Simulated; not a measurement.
## Single-point calculation, with input and output: AlGaAs2

AlGaAs2 (8 atoms in the cell), computed with DFT PBEsol, scalar-relativistic, plane waves, PAW, no spin polarisation.

The structure derives from a Materials Project entry. It belongs to a series of runs on one base structure; here: all As atoms moved 0.04 A in one direction. Figures and captions count atoms from 1; the log counts them from 0 in places.

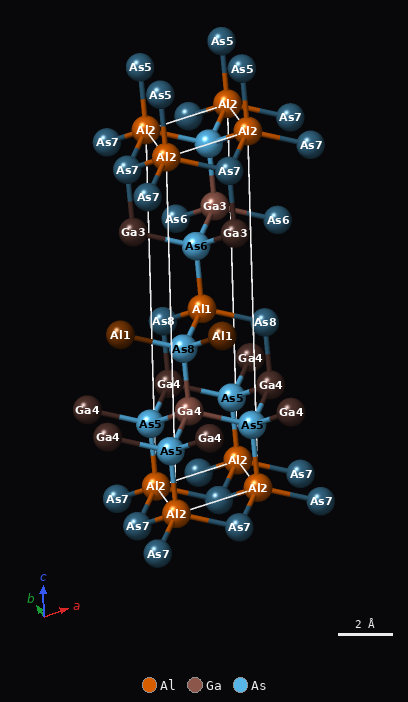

Figure 1. The structure (ball-and-stick view of the cell of the calculation, seen slightly off an axis; neighbours outside the cell are drawn fainter; atoms are numbered from 1 in the order of the input). An atom can appear more than once, as a periodic image.

The input
```yaml
crystal:
  lattice:
    - [2.0042694191, -3.4714964659, 0.0]
    - [4.0085388381, 0.0, 0.0]
    - [2.0042694191, -1.1571654886, 13.088617503]
  atoms:
    - { symbol: Al, position: [0.5012133976, 0.4984778074, 0.5011224424] }
    - { symbol: Al, position: [0.0012133976, -0.0015221926, 1.0011224424] }
    - { symbol: Ga, position: [0.7510322432, 0.748296653, 0.7516659057] }
    - { symbol: Ga, position: [0.2510322432, 0.248296653, 0.2516659057] }
    - { symbol: As, position: [0.9364002957, 0.9391358859, 0.1860364777] }
    - { symbol: As, position: [0.4364002957, 0.4391358859, 0.6860364777] }
    - { symbol: As, position: [0.6863535635, 0.6890891537, 0.9361766742] }
    - { symbol: As, position: [0.1863535635, 0.1890891537, 0.4361766742] }
basis:
  ecutwfc: 420
kpoints:
  mp_grid: { grid: [6, 6, 8] }
hamiltonian:
  xc: pbesol
scf:
  occupations: { method: gaussian, width: 0.05 }
output:
  forces: true
  stress: true
  eigenvalues: true
  write_density: true
  write_potential: true
  elf: true
  volumetric_format: npy
```

Hardware: 2 threads of Arm Neoverse V2, 24 GiB of memory available, shared host.

Run as:
```bash
dft run input.yaml --threads 2 --pin off --max-ram 5120MiB --backend cpu --events-out ev --progress --plain --runs-dir out
```

What the program printed
```
Engine: dft, aarch64-unknown-linux-gnu
Pseudopotentials: kind: paw
Pseudopotential: Al, paw, valence charge 3, recommended cutoff 420 eV (normal), Al.paw
Pseudopotential: Ga, paw, valence charge 13, recommended cutoff 420 eV (normal), Ga.paw
Pseudopotential: As, paw, valence charge 15, recommended cutoff 420 eV (normal), As.paw
Functional definition: PBEsol
  exchange = pbesol_x
  correlation = pbesol_c
Crystal: 8 atoms, lattice volume = 182.136 Å³
Basis set: ecut = 420 eV, 3571 PW (Γ), exchange–correlation on 54×54×180 points (8 copies of the dense FFT grid, shifted against one another)
Bands: 56, of which v1, the nominal top of the filled ones, is band 46 counted from 1 (45 counted from 0)
Symmetry: 2 space group operations
Space group: P1 (ITA 1), of the structure as read, at distance tolerance 5.7e-5 Å
k-points: 148 of 288 (time reversal used)
Non-local potential: Al, projectors of the file, l = 0: 2, l = 1: 2, l = 2: 1
Non-local potential: Ga, projectors of the file, l = 0: 2, l = 1: 2, l = 2: 3, l = 3: 1
Non-local potential: As, projectors of the file, l = 0: 2, l = 1: 2, l = 2: 3, l = 3: 1
PAW form: soft (Blöchl's): semilocal exchange-correlation on the pseudo side does not see the compensation charge
PAW frozen core: Al, regenerated for the run's functional, and the local potential with it (the file was generated under x = pbe(κ = 0.804, μ = 0.2195149727645171), c = pbe(β = 0.06672455060314922))
PAW frozen core: Ga, regenerated for the run's functional, and the local potential with it (the file was generated under x = pbe(κ = 0.804, μ = 0.2195149727645171), c = pbe(β = 0.06672455060314922))
PAW frozen core: As, regenerated for the run's functional, and the local potential with it (the file was generated under x = pbe(κ = 0.804, μ = 0.2195149727645171), c = pbe(β = 0.06672455060314922))
PAW one-centre angular grid: Al, 110 points (default); XC on 64 Gauss nodes
PAW one-centre angular grid: Ga, 590 points (default); XC on 64 Gauss nodes
PAW one-centre angular grid: As, 590 points (default); XC on 64 Gauss nodes
Initial density: superposition of atomic densities (neutral atoms: chi_scale 0, normalization atom), corrected by the library's trained network
Initial wavefunctions: pseudopotential atomic-orbital guess
Functional: x = pbesol(κ = 0.804, μ = 0.12345679012345678), c = pbesol(β = 0.046)
SCF iter   1: F=—  HF=-27790.524105 eV  |F-HF|=—  |Δ(HF+E_count)|=         —  Δρ=2.82e-3  dr2=2.82e-2  ethr=1.77e-3  ⟨swp⟩=6.6  Hψ=32090  notcnv=0  defer=39
preconditioner: auto → Resta (q_TF=auto, 2.435 Å⁻¹)  ε∞=3.5  [insulator: Δε(μ)=0.726 eV  Ē_g=12.480 eV  σ=0.050 eV  W_gap=1.00  n_scr=52 (ndim 8)  ℏωp=19.8 eV  f_vac=0.039  D(μ)=0.00/eV (n_scr^D=0)  ε∞_Penn≈3.5]
SCF iter   2: F=—  HF=-27790.514080 eV  |F-HF|=—  |Δ(HF+E_count)|=   1.00e-2  Δρ=1.56e-3  dr2=7.50e-3  ethr=3.06e-5  ⟨swp⟩=2.9  Hψ=16478  notcnv=0  defer=171
SCF iter   3: F=—  HF=-27790.513070 eV  |F-HF|=—  |Δ(HF+E_count)|=   1.01e-3  Δρ=5.74e-4  dr2=8.76e-4  ethr=8.16e-6  ⟨swp⟩=2.0  Hψ=11601  notcnv=0  defer=171
SCF iter   4: F=—  HF=-27790.513010 eV  |F-HF|=—  |Δ(HF+E_count)|=   5.96e-5  Δρ=2.36e-4  dr2=1.47e-4  ethr=9.52e-7  ⟨swp⟩=2.0  Hψ=11603  notcnv=0  defer=171
SCF iter   5: F=—  HF=-27790.512989 eV  |F-HF|=—  |Δ(HF+E_count)|=   2.06e-5  Δρ=1.08e-4  dr2=1.90e-5  ethr=1.59e-7  ⟨swp⟩=2.0  Hψ=11603  notcnv=0  defer=171
SCF iter   6: F=—  HF=-27790.512948 eV  |F-HF|=—  |Δ(HF+E_count)|=   4.10e-5  Δρ=1.68e-5  dr2=5.22e-7  ethr=2.07e-8  ⟨swp⟩=2.0  Hψ=11603  notcnv=0  defer=171
SCF iter   7: F=-27790.512949 eV  HF=-27790.512949 eV  |F-HF|=3.02e-8  |Δ(HF+E_count)|=   5.93e-7  Δρ=5.08e-6  dr2=4.69e-8  ethr=1.09e-10  ⟨swp⟩=13.1  Hψ=73606  notcnv=0
SCF 1 converged in 7 iterations: F = -27790.512949 eV  dr2 = 4.69e-8
  greatest PAW one-centre occupation: 0.999 electrons in one spin orbital (limit 2), on the As atom at site 5 (counted from 0), in its partial waves of l = 2
```

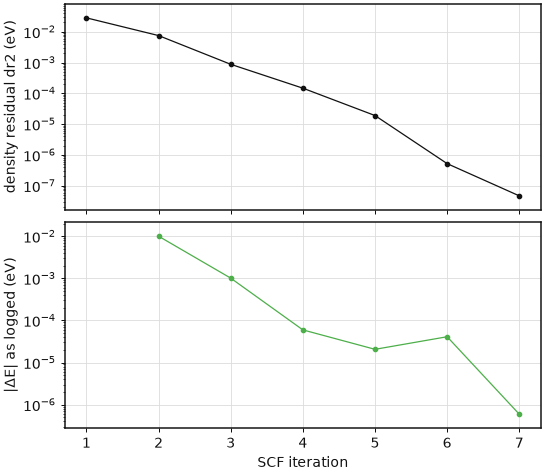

Figure 2. Convergence of the self-consistent field: density residual dr2 and size of the energy change against the SCF iteration. The residual falls at every step.

```
SCF converged after 7 iterations
Free energy (F): -27790.512949 eV
Harris-Foulkes:  -27790.512949 eV  (|F-HF|=3.02e-8)
Internal energy: -27790.512949 eV  (E = F + TS)
E sigma→0 (E₀):  -27790.512949 eV
Fermi energy:    7.562356 eV
--- Per-component energies (eV) ---
  E_band       = -1188.922182
  E_kinetic    = 691.781168
  E_local      = -12805.353787  (includes V_loc(G=0)·N_el)
  E_nonlocal   = -1799.454994
  E_hartree    = 6562.034350
  E_xc         = -530.121963
  E_vxc        = -491.122170  (∫ρ·V_xc dr)
  E_paw        = -11982.522753  (= ΣΔE_a)
  E_vpaw       = 91.171211  (= ΣTr[D̂ρ^β])
  E_aug_tail   = -0.000252  (compensation charges beyond the density's cutoff)
  E_ewald      = -7932.504666
  E_core_change = 5.629948  (= ΣΔE_core)
  E_smearing   = -0.000000  (= −TS)
  E_closure    = 0.000000  (closes the sum)
  Σ components = -27790.512949   (vs F -27790.512949, Δ=0.00e0)
--- Forces (eV/Å), atoms counted from 1 ---
  atom   1  Al     0.02459476     0.09918408    -0.38334094
  atom   2  Al     0.02459476     0.09918408    -0.38334094
  atom   3  Ga     0.02272529     0.09168619    -0.36196559
  atom   4  Ga     0.02272529     0.09168619    -0.36196559
  atom   5  As    -0.02302599    -0.09287633     0.38098919
  atom   6  As    -0.02302599    -0.09287633     0.38098919
  atom   7  As    -0.02429440    -0.09799478     0.36431201
  atom   8  As    -0.02429440    -0.09799478     0.36431201
  max |Σ_I F_I| component: 1.07e-5 eV/Å
--- Stress (GPa, compression-positive) ---
       -0.759071      -0.054630       0.042056
       -0.054630      -0.323434       0.172157
        0.042056       0.172164       1.160658
  P = ⅓ Tr σ = 0.0261 GPa (0.261 kbar)
--- Band table (eV; the first three rows and the last of 148) ---
  k-point 0: bands = ["-27.7628", "-27.7628", "-27.7621", "-27.7621", "-27.7483", "-27.7482", "-27.7442", "-27.7442", "-27.7433", "-27.7433", "-27.6377", "-27.6377", "-27.6230", "-27.6230", "-27.6217", "-27.6217", "-27.5996", "-27.5996", "-27.5994", "-27.5994", "-7.5377", "-7.5365", "-7.4771", "-7.4771", "-7.4755", "-7.4755", "-7.4157", "-7.4157", "-7.4157", "-7.4157", "-5.2070", "-4.7188", "-4.3884", "-3.5672", "0.8629", "2.9025", "3.5500", "6.0935", "6.1460", "6.3870", "6.4366", "6.6577", "6.7103", "6.9443", "7.1350", "7.1853", "7.9393", "8.7456", "8.9853", "9.4437", "11.0143", "11.0406", "11.1406", "11.6969", "11.7233", "11.7684"]
  k-point 1: bands = ["-27.7628", "-27.7628", "-27.7621", "-27.7621", "-27.7483", "-27.7482", "-27.7442", "-27.7442", "-27.7433", "-27.7433", "-27.6377", "-27.6377", "-27.6230", "-27.6230", "-27.6217", "-27.6217", "-27.5996", "-27.5996", "-27.5994", "-27.5994", "-7.5377", "-7.5365", "-7.4771", "-7.4771", "-7.4755", "-7.4755", "-7.4157", "-7.4157", "-7.4157", "-7.4157", "-5.1968", "-4.7686", "-4.3277", "-3.5922", "0.9099", "2.6605", "3.8171", "6.1000", "6.1525", "6.3612", "6.4112", "6.6898", "6.7421", "6.7447", "7.1198", "7.1710", "8.0675", "8.7282", "9.0313", "9.4564", "11.0380", "11.0643", "11.1451", "11.6884", "11.7036", "11.7404"]
  k-point 2: bands = ["-27.7628", "-27.7628", "-27.7621", "-27.7621", "-27.7483", "-27.7483", "-27.7442", "-27.7442", "-27.7433", "-27.7433", "-27.6377", "-27.6377", "-27.6230", "-27.6230", "-27.6217", "-27.6217", "-27.5996", "-27.5996", "-27.5994", "-27.5994", "-7.5376", "-7.5366", "-7.4771", "-7.4771", "-7.4755", "-7.4755", "-7.4157", "-7.4157", "-7.4157", "-7.4157", "-5.1662", "-4.8645", "-4.1999", "-3.6638", "1.0472", "2.2709", "4.2823", "6.1194", "6.1717", "6.3064", "6.3214", "6.3571", "6.7628", "6.8145", "7.0785", "7.1300", "8.2722", "8.6813", "9.1613", "9.4823", "11.1060", "11.1315", "11.1755", "11.5978", "11.6435", "11.7228"]
  k-point 147: bands = ["-27.7626", "-27.7626", "-27.7612", "-27.7612", "-27.7475", "-27.7475", "-27.7443", "-27.7443", "-27.7435", "-27.7435", "-27.6369", "-27.6369", "-27.6233", "-27.6233", "-27.6220", "-27.6220", "-27.5996", "-27.5996", "-27.5981", "-27.5981", "-7.5537", "-7.5537", "-7.4923", "-7.4923", "-7.4557", "-7.4557", "-7.4280", "-7.4280", "-7.4078", "-7.4078", "-3.5678", "-3.5678", "-3.1000", "-3.1000", "0.8323", "0.8323", "1.6217", "1.6217", "4.1638", "4.1638", "4.8573", "4.8573", "5.0548", "5.0548", "5.8866", "5.8866", "8.8164", "8.8164", "9.3973", "9.3973", "9.9761", "9.9761", "11.5016", "11.5016", "12.2213", "12.2213"]
```

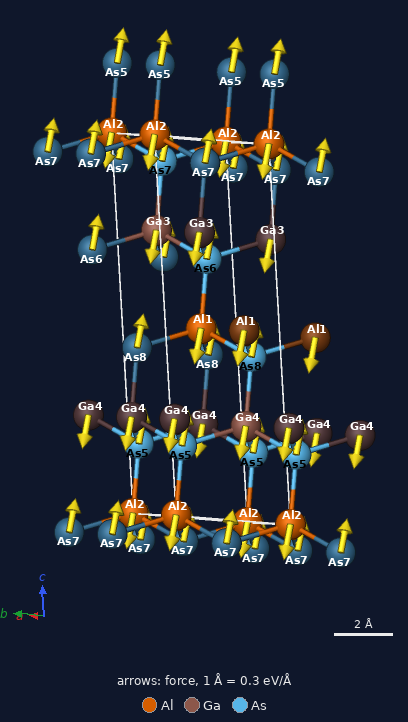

Figure 3. Forces on the atoms as yellow arrows (ball-and-stick view of the cell of the calculation, seen at an oblique angle; neighbours outside the cell are drawn fainter; atoms are numbered from 1 in the order of the input). The largest act on Al1, Al2 (0.40 eV/Å); As5, As6 (0.39 eV/Å); As7, As8 (0.38 eV/Å); Ga3, Ga4 (0.37 eV/Å). The geometry is not a stationary point of this energy.

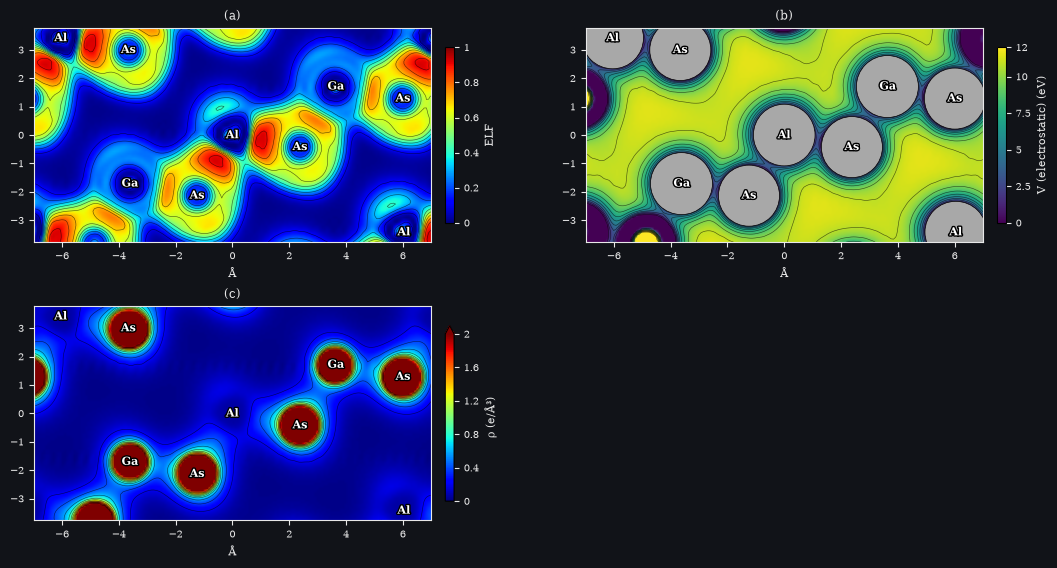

Figure 4. (a) ELF; (b) electrostatic potential energy of an electron; (c) valence pseudo-density on the (11̄0) plane of the calculation cell. Grey discs, where drawn, cover atomic cores. Atoms in the plane: Al, Ga and As. Al–As (2.42 Å): ρ is about 0.5 e/Å³ halfway; the ELF peaks at about 0.90 between the atoms, which marks a shared electron pair. Ga–As (2.47 Å): ρ is about 0.48 e/Å³ halfway; the ELF peaks at about 0.80 between the atoms (a shared electron pair). Away from the nuclei the density in this plane falls to 0.007 e/Å³ at its lowest. Outside the cores the potential energy rises away from the atoms and is highest about 2.4 Å from the nearest atoms; outside the discs it spans about 11 eV, and its zero is arbitrary. The fields are those of the smooth PAW valence density.

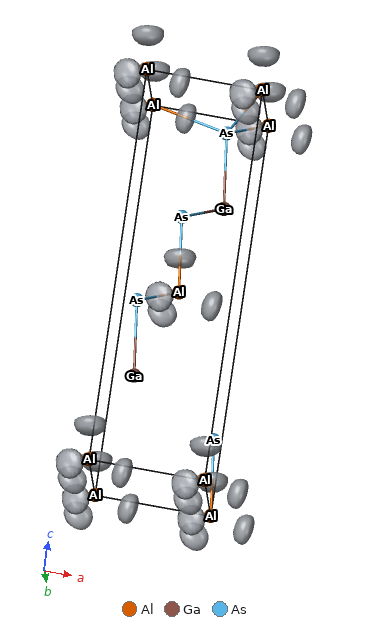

Figure 5. Isosurface of the electron localisation function at 0.85 (grey), seen at an oblique angle. Only the valence region is drawn (cores and ρ < 0.01 e/Å³ removed). Sticks mark near contacts. The outline is the calculation cell. The ELF exceeds this value in eight regions between bonded Al–As atoms (shared pairs), counted in one cell of 8 atoms. Al–As (2.42 Å): the ELF peaks at about 0.90 between the atoms (localised, shared-pair bonding).

Results in brief

| quantity | value |
| --- | --- |
| outcome | converged |
| space group (tolerance 0.01 Å) | Cm (8) |
| electrons treated | 92 |
| free energy | −27790.5129 eV |
| Fermi energy | 7.562 eV |
| gap on the k-point mesh | 0.75 eV |
| pressure | 0.03 GPa |
| largest force (length of the vector) | 0.397 eV/Å |
| wall time | 87 s (CPU time 2.9 min) |
| peak memory | 1.2 GiB |
